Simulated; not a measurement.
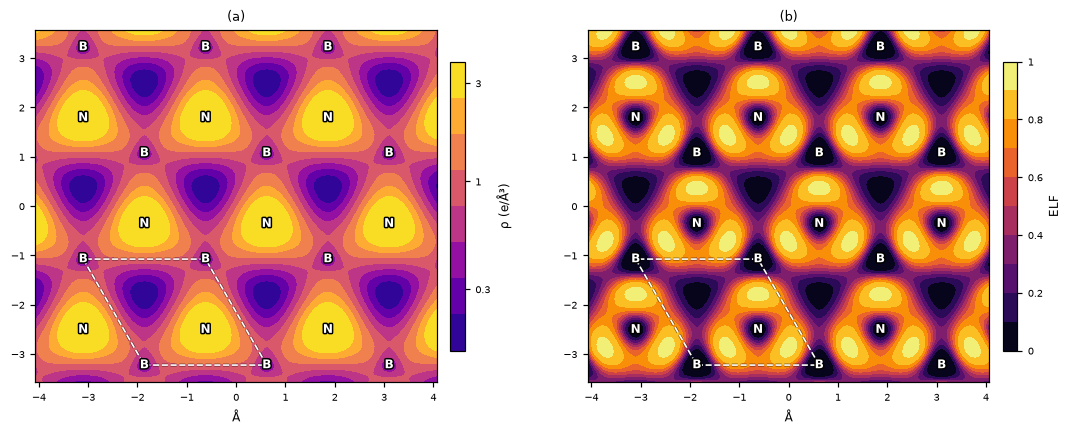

Figure 1: BN. (a) valence electron density; (b) electron localisation function on the (001) plane of the conventional cell.

Space group R3m; a structure from a database of computed crystals, not necessarily the ambient phase; changed on purpose from its base cell (mode 4 frozen in at +0.025 Å, equal normal strain along x and y +0.0000); not relaxed (largest force 0.5 eV/Å); PAW files of the earlier set (soft_1).

Method: DFT LDA+D3(BJ), scalar-relativistic, plane waves, PAW.

The density is the valence pseudo-density of a PAW calculation; it isn't the true density close to the nuclei.

### What does the map show?

The section cuts through B and N sites.
B–N (1.43 Å): ρ at the midpoint is about 1.8 e/Å³; the ELF peaks at about 0.95 between the atoms: a polar covalent bond.
Between the atoms the lowest density in this plane is 0.15 e/Å³.

### Does the calculation make it a metal, or give it a gap?

It is gapped, with a Kohn–Sham gap of 3.9 eV on the k-point mesh, an upper bound to the gap of this method.

Timing: the LDA+D3(BJ) single point behind this (2 atoms in its input) needed 3.3 s (wall time) on one thread of Intel Xeon 6975P-C (Granite Rapids), with a peak memory of 0.38 GiB. The host was shared with other jobs. The program was a development build.
